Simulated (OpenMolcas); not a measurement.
# Multiconfigurational calculation for Pa⁴⁺

System: Pa⁴⁺, among 3 point charges of −1.5 e at 2.61 Å, trigonal planar (D3h), whose field is part of the energies.
Method: state-averaged CASSCF, active space 1 electron in the shell 5f, basis ANO-RCC-VDZP, DKH2 scalar Hamiltonian, spin-orbit coupling by RASSI with atomic mean-field integrals (OpenMolcas).

Input file:
```
&GATEWAY
Coord
1

Pa 0.0 0.0 0.0
Basis=ANO-RCC-VDZP
Group=NoSym
NoMove
AngMom=0.0 0.0 0.0
AMFI
XField
3 Angstrom 0
2.610000 0.000000 0.000000 -1.500000
-1.305000 2.260326 0.000000 -1.500000
-1.305000 -2.260326 0.000000 -1.500000
&SEWARD
&RASSCF
FileOrb=start.orb
Symmetry=1
Spin=2
nActEl=1 0 0
Inactive=43
Ras2=7
CIRoot=7 7 1
SDav=7
CIMx=300
Iter=120 100
PrWF=0.3
OrbListing=Nothing
MaxOrb=0
>>> COPY $Project.JobIph JOB001
&RASSI
NrOfJobIphs=1 7
1 2 3 4 5 6 7
IphNames
JOB001
EJob
SpinOrbit
DIPRint=1.0
SOCoupling=1000.0
Subsets=2
Property=9
'ANGMOM' 1 'ANGMOM' 2 'ANGMOM' 3 'MLTPL  1' 1 'MLTPL  1' 2 'MLTPL  1' 3
'AMFI' 1 'AMFI' 2 'AMFI' 3
SOProperty=3
'ANGMOM' 1 'ANGMOM' 2 'ANGMOM' 3
```

The file start.orb holds starting orbitals from an earlier step. A driver script formed the levels outside the program, from RASSI's spin-orbit matrix and the active-space energies, averaged over the components of each term or state.

Command:
```bash
OMP_NUM_THREADS=1 MOLCAS_MEM=2252 MOLCAS_PROJECT=a pymolcas a.inp > a.log  # once for each step of the input, in one work folder
```

Log (extracts):
```
--- SEWARD ---
Basis set label: PA.ANO-RCC...8S7P5D3F1G.

      Electronic valence basis set:
      ------------------
      Associated Effective Charge  91.000000 au
      Associated Actual Charge     91.000000 au
      Nuclear Model: Point charge

      Shell  nPrim  nBasis  Cartesian Spherical Contaminant
         s      27       8        X
         p      24       7        X
         d      18       5                 X
         f      14       3                 X
         g       6       1                 X
                  Relativistic Douglas-Kroll-Hess integrals:
                    - DKH order of Hamiltonian: 2
                    - DKH order of Properties : 0
                  Atomic mean-field integrals
--- RASSCF ---
Wave function specifications:
      -----------------------------

      Number of closed shell electrons          86
      Number of electrons in active shells       1
      Max number of holes in RAS1 space          0
      Max nr of electrons in RAS3 space          0
      Number of inactive orbitals               43
      Number of active orbitals                  7
      Number of secondary orbitals              34
      Spin quantum number                      0.5
      State symmetry                             1
Orbital specifications:
      -----------------------

      Symmetry species                           1
                                                 a
      Frozen orbitals                            0
      Inactive orbitals                         43
      Active orbitals                            7
      RAS1 orbitals                              0
      RAS2 orbitals                              7
      RAS3 orbitals                              0
      Secondary orbitals                        34
      Deleted orbitals                           0
      Number of basis functions                 84
      Number of CSFs                             7
      Number of root(s) required                 7
      Iter CI   SX   CI       RASSCF       Energy    max ROT     max BLB   max BLB  Level Ln srch  Step   QN
          iter iter root      energy       change     param      element    value   shift minimum  type update
 Nr of preliminary CI iterations:   1
      Total energies have been shifted. Add               -27000.00 au
        1   1    8    0  -178.98433576    0.00E+00  -1.39E-01*  42  54 1  2.28E-01*  0.38   0.00    SX    NO
        2   1    7    0  -179.07746265   -9.31E-02*  1.31E-02   36  65 1  4.95E-02*  0.48   0.00    SX    NO
        3   1    7    0  -179.08160728   -4.14E-03*  6.95E-03   41  53 1  1.67E-02*  0.47   0.00    SX    NO
        4   1    6    0  -179.08196700   -3.60E-04*  4.53E-03   41  53 1  4.98E-03*  0.48   0.00    SX    NO
        5   1    6    0  -179.08201502   -4.80E-05*  2.95E-03   41  53 1  1.78E-03*  0.48   1.66    LS   YES
        6   1    6    0  -179.08202400   -8.98E-06* -2.07E-03   37  66 1 -9.95E-04*  0.48   1.01    QN   YES
        7   1    6    0  -179.08202641   -2.41E-06*  1.97E-03   42  54 1 -3.67E-04*  0.48   1.36    QN   YES
        8   1    5    0  -179.08202704   -6.35E-07*  7.93E-04   41  53 1 -9.84E-05   0.48   1.25    QN   YES
        9   1    5    0  -179.08202712   -7.15E-08* -3.05E-04   42  59 1  4.42E-05   0.48   1.28    QN   YES
       10   1    4    0  -179.08202713   -1.17E-08* -1.02E-04   41  63 1 -2.19E-05   0.48   1.35    QN   YES
       11   1    3    0  -179.08202713   -1.98E-09   1.36E-05   42  54 1  7.09E-06   0.48   1.17    QN   YES
      Convergence after 11 iterations
       12   1    3    0  -179.08202713   -2.15E-10   1.36E-05   43  47 1 -1.55E-06   0.48   1.17    QN   YES
      Natural orbitals and occupation numbers for root  1
      sym 1:  -0.000000   0.000000   0.000000   1.000000   0.000000   0.000000   0.000000
      Natural orbitals and occupation numbers for root  2
      sym 1:   0.000000   0.000000   0.000000   0.000000   1.000000  -0.000000  -0.000000
      Natural orbitals and occupation numbers for root  3
      sym 1:   0.000000   0.000000   1.000000  -0.000000  -0.000000  -0.000000  -0.000000
::    RASSCF root number  1 Total energy: -27179.08844941
::    RASSCF root number  2 Total energy: -27179.08709110
::    RASSCF root number  3 Total energy: -27179.08709110
::    RASSCF root number  4 Total energy: -27179.08313126
::    RASSCF root number  5 Total energy: -27179.08313126
::    RASSCF root number  6 Total energy: -27179.07266872
::    RASSCF root number  7 Total energy: -27179.07262704
--- RASSI ---
SPIN-FREE ENERGIES:
  (Shifted by EMIN (a.u.) =     -27179.0884494130)

 SF State       Relative EMIN(au)   Rel lowest level(eV)    D:o, cm**(-1)      L_eff

     1             0.0000000000        0.0000000000              0.0000         3.0
     2             0.0013583102        0.0369615042            298.1146         3.0
     3             0.0013583102        0.0369615042            298.1146         3.0
     4             0.0053181504        0.1447142447           1167.1991         3.0
     5             0.0053181504        0.1447142447           1167.1991         3.0
     6             0.0157806882        0.4294144025           3463.4607         3.0
     7             0.0158223692        0.4305486007           3472.6087         3.0
     Dipole printing threshold changed to   1.00000000E+00

++ Dipole transition strengths (spin-free states):
   -----------------------------------------------
     for osc. strength at least  1.00000000E+00

  ( Max oscillator strength is only    1.6555774794138559E-005 )
--
Eigenvalues of complex Hamiltonian:
   -----------------------------------
  (Shifted by EMIN (a.u.) =     -27179.0884494130)

 SO State       Relative EMIN(au)   Rel lowest level(eV)    D:o, cm**(-1)     J-value

     1            -0.0158649697        0.0000000000              0.0000         2.5
     2            -0.0158649697        0.0000000000              0.0000         2.5
     3            -0.0124637890        0.0925508442            746.4729         2.1
     4            -0.0124637890        0.0925508442            746.4729         2.1
     5            -0.0031180335        0.3468618066           2797.6291         1.2
     6            -0.0031180335        0.3468618066           2797.6291         1.2
     7             0.0130289065        0.7862424277           6341.4728         3.5
     8             0.0130289065        0.7862424277           6341.4728         3.5
     9             0.0150530787        0.8413229575           6785.7273         3.2
    10             0.0150530787        0.8413229575           6785.7273         3.2
    11             0.0198895310        0.9729295299           7847.2059         2.6
    12             0.0198895310        0.9729295299           7847.2059         2.6
    13             0.0284312547        1.2053616722           9721.8975         1.4
    14             0.0284312547        1.2053616722           9721.8975         1.4
Weights of the five most important spin-orbit-free states for each spin-orbit state.

 SO State  Total energy (au)           Spin-free states, spin, and weights
 -------------------------------------------------------------------------------------------------------
    1        -0.015865       1 0.5  0.4509    2 0.5  0.2745    3 0.5  0.2745    5 0.5  0.0000    4 0.5  0.0000
    2        -0.015865       1 0.5  0.4509    2 0.5  0.2745    3 0.5  0.2745    5 0.5  0.0000    4 0.5  0.0000
    3        -0.012464       4 0.5  0.3274    5 0.5  0.3274    3 0.5  0.1726    2 0.5  0.1726    1 0.5  0.0000
    4        -0.012464       4 0.5  0.3274    5 0.5  0.3274    3 0.5  0.1726    2 0.5  0.1726    1 0.5  0.0000
    5        -0.003118       6 0.5  0.3636    7 0.5  0.3630    5 0.5  0.1367    4 0.5  0.1367    2 0.5  0.0000
    6        -0.003118       6 0.5  0.3636    7 0.5  0.3630    5 0.5  0.1367    4 0.5  0.1367    2 0.5  0.0000
    7         0.013029       1 0.5  0.5491    2 0.5  0.2255    3 0.5  0.2255    4 0.5  0.0000    5 0.5  0.0000
    8         0.013029       1 0.5  0.5491    2 0.5  0.2255    3 0.5  0.2255    4 0.5  0.0000    5 0.5  0.0000
    9         0.015053       3 0.5  0.3274    2 0.5  0.3274    4 0.5  0.1726    5 0.5  0.1726    1 0.5  0.0000
   10         0.015053       3 0.5  0.3274    2 0.5  0.3274    4 0.5  0.1726    5 0.5  0.1726    1 0.5  0.0000
   11         0.019890       5 0.5  0.3633    4 0.5  0.3633    6 0.5  0.1379    7 0.5  0.1355    2 0.5  0.0000
   12         0.019890       5 0.5  0.3633    4 0.5  0.3633    6 0.5  0.1379    7 0.5  0.1355    2 0.5  0.0000
```

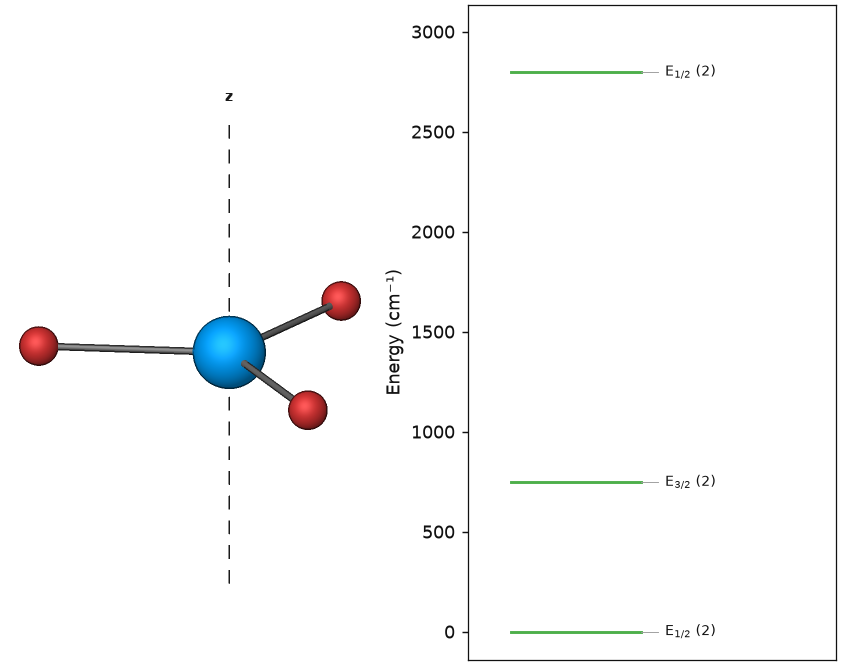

Pa⁴⁺ (5f) among 3 point charges of −1.5 e at 2.61 Å, arranged as: trigonal planar (D3h), with its levels. Labels give the representation in O, Td, D4 or D3 as the site allows (double group for half-integer spin) where it could be assigned and, in brackets, the degeneracy; spin-free states, where drawn, share the zero of the spin-orbit levels. The ground level is E₁/₂, a Kramers doublet, 100 % from states of spin multiplicity 2, effective J = 2.50, with |mJ| = 1/2 the largest share (100 %). Its principal g values are 0.90, 2.54 and 2.54, easy-plane. The next level lies at 746 cm⁻¹ (E₃/₂). The lowest J multiplet spreads over 2,800 cm⁻¹.

Summary:

- outcome: converged
- energy of the lowest spin-free term: −27179.08845 hartree
- energy of the lowest spin-orbit level: −27179.10431 hartree
- largest spread among components of a term: 0.0 cm⁻¹
- hardware: 1 thread of Intel Xeon @ 2.90GHz (Ice Lake), 360 GiB of memory available, shared host
- wall time: 5.9 s

Remarks:

Limits: point charges have no covalency.
